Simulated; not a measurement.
# Electron bands of LiPb

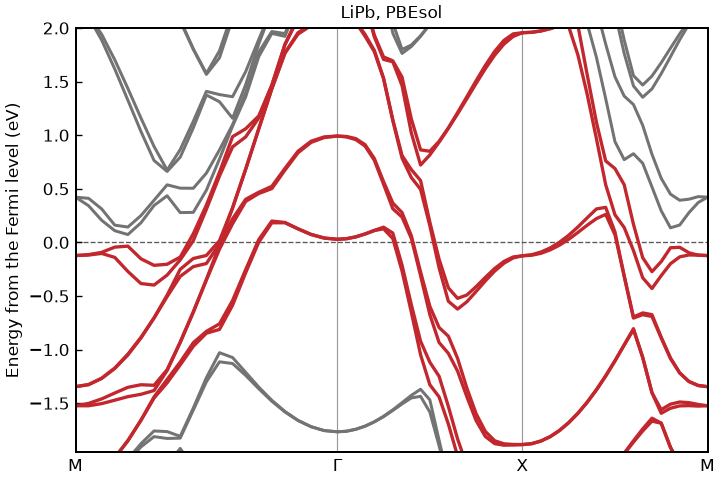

A slab with the composition LiPb, 8.6 Å thick; a = 3.542 Å in the plane. These bands were taken from a PBEsol calculation with spin–orbit coupling by the program (a plane-wave cutoff of 420 eV and 10 × 10 × 1 k-points). Zero is the Fermi level.

Eight bands cross the Fermi level on these lines, so there is no gap. The lowest of them runs from −2.72 eV at X to 0.18 eV between Γ and M (about 25 % of the way from Γ). Another, higher up, runs from −2.72 eV at X to 0.20 eV between Γ and M (about 25 % of the way from Γ).

Run time: 3.5 min on 4 threads of Arm Neoverse V1, shared host (SCF and bands, PBEsol, spin-orbit, LiPb, 6 atoms, k-mesh 10×10×1, cutoff 420 eV).
